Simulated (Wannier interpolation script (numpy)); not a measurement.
# The intrinsic spin Hall effect of Ti

Titanium (Ti), hexagonal, space group P6₃/mmc (No. 194), with a = 2.950 Å and c = 4.680 Å. The run is a PBE calculation with spin–orbit coupling in Quantum ESPRESSO; Wannier functions (5 × 5 × 3 k-points) carry it to the 80 × 80 × 48 points of the sum, with Fermi occupations at 300 K. The component σ^z_xy gives the flow along x of spin along z when the field points along y; the unit is (ħ/e) S/cm, and numbers given in ħ/2e are twice as large. Here x lies along a and z along c.

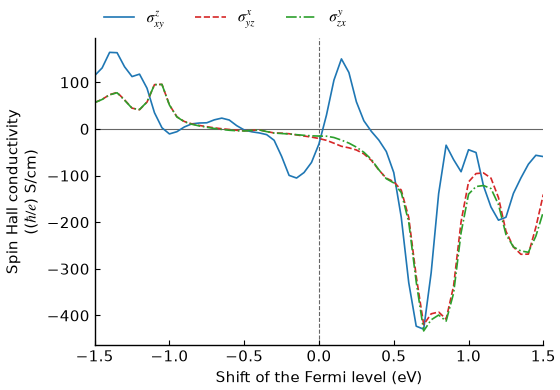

The component σ^z_xy of the neutral crystal, at zero shift, is −32 (ħ/e) S/cm. A shift by up to 0.1 eV either way takes it anywhere between −94 and 105 (ħ/e) S/cm. σ^z_xy lies farthest from zero at +0.70 eV, with −430 (ħ/e) S/cm. Other potentials or Wannier functions can move such values by a tenth or more. Small kinks in the curve can come from the finite mesh. The other components shown are σ^x_yz = −20 and σ^y_zx = −15 (ħ/e) S/cm at the Fermi level. Moving along the axis means filling or emptying the same bands, so it only hints at what an alloy would do. What impurities add to the effect isn't part of this sum.

Wall times in the study that this comes from, which may hold more runs than are used here (PBE, spin-orbit, Ti, 2 atoms, cutoff 966 eV), on shared hosts:

| program | run | k-mesh | hardware | wall time |
| --- | --- | --- | --- | --- |
| Quantum ESPRESSO's pw.x | SCF | 8×8×5 | 4 MPI ranks of Intel Xeon 6975P-C (Granite Rapids) | 14 s |
| Quantum ESPRESSO's pw.x | states at fixed density | 5×5×3 | 4 MPI ranks of Intel Xeon 6975P-C (Granite Rapids) | 51 s |
| Wannier interpolation script | sums over meshes up to 80×80×48 | 5×5×3 | 4 threads of Intel Xeon 6975P-C (Granite Rapids) | 26 s |

Each time is that of one step. Some steps read the files of earlier runs, which need not all be listed here.
